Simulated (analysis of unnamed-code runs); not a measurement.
# Charge states of Zn_Al in Al₂O₃

Zn on an Al site (Zn_Al) in Al₂O₃ (R3̄c), in a supercell of 80 atoms, by PBEsol in GPAW. Formation energies are given with chemical potentials of the pure elements. For Al that is the Al-rich limit. Other conditions shift all charge states alike, by an amount that depends on the compounds of Zn too. The solid line is the lowest formation energy, dotted lines continue each charge state, and the slope is the charge.

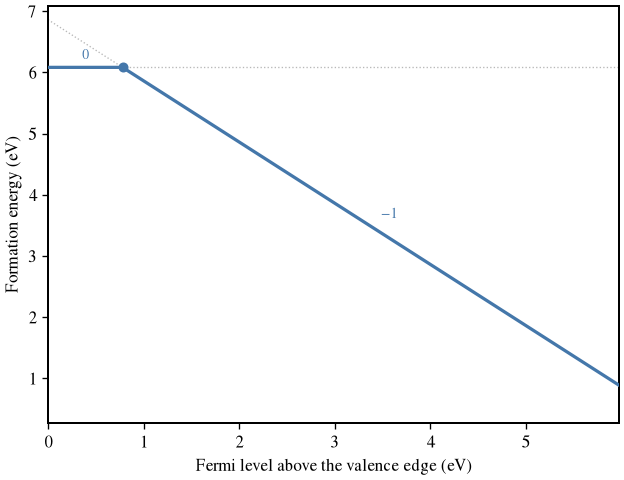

## Read from the plot

1. Which charge state is the lowest with the Fermi level 4.8 eV above the valence edge, and what does the defect cost there?
2. Where is the level ε(0/−1)?
3. Does it act as a donor or an acceptor when the Fermi level is in the middle of the gap?

## Answers

1. −1, at 2.06 eV.
2. 0.78 eV above the valence edge, which is 5.20 eV below the conduction edge.
3. As an acceptor: it is negatively charged.

Charge states from 0 to −1 were run. Charged states carry corrections for the periodic images and the potential's zero, of up to 0.27 eV. The gap of 5.98 eV is that of PBEsol, which is as a rule too small; with a hybrid functional levels can move by an eV or more too. Zn is taken from the pure element. If one of its compounds is more stable under these conditions, the defect costs more, by the same amount in every charge state.

Unless a measurement is named, the values are calculated.

Measured cost of this study's runs, whether or not they are used above (Al31ZnO48, 80 atoms), all on 8 MPI ranks of Arm Neoverse V2, shared host:

| program | run | level | charge | cutoff | wall time |
| --- | --- | --- | --- | --- | --- |
| Quantum ESPRESSO's pw.x and pp.x | relaxation of atoms and post-processing | PBEsol | -1 | 544.2 eV | 5.3 min |
| Quantum ESPRESSO's pw.x and pp.x | relaxation of atoms and post-processing | PBEsol, spin-polarised | 0 | 544.2 eV | 11 min |
